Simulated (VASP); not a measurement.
# Band structure of PbSe, by element

Clausthalite (PbSe) in the cubic space group Fm3̄m, with a = 6.121 Å. A PBE calculation by VASP (a plane-wave cutoff of 350 eV and 6 × 6 × 6 k-points). The size of the dots shows how much of each state lies on each element, as shares of the weight projected on atoms.

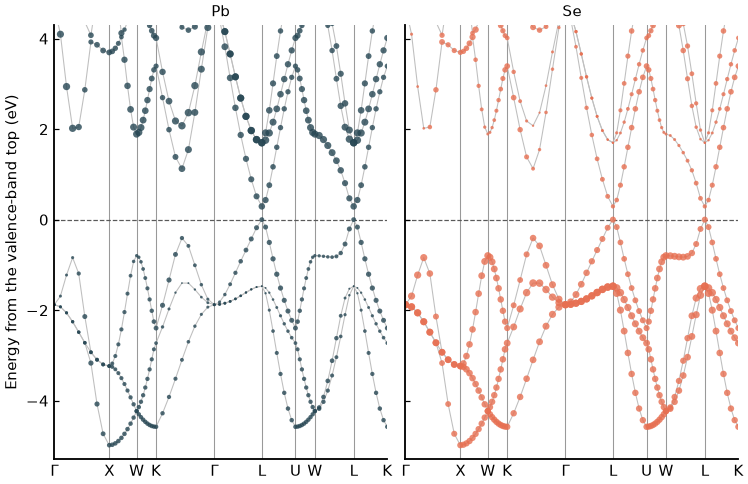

At the valence-band top, at L, 61 % of the weight lies on Se and 39 % on Pb. At the conduction-band bottom, at L, 70 % of the weight lies on Pb and 30 % on Se. Both band edges lie at L on this path. The smallest gap on the path, 0.29 eV, is a vertical one to within 0.01 eV. No spin–orbit coupling is included, which for Pb changes the bands noticeably.

Run time: 22 s on 4 MPI ranks of AMD EPYC 7R43 (Zen 3), shared host (VASP, SCF and bands, PBE, PbSe, 2 atoms, k-mesh 6×6×6, cutoff 350 eV).
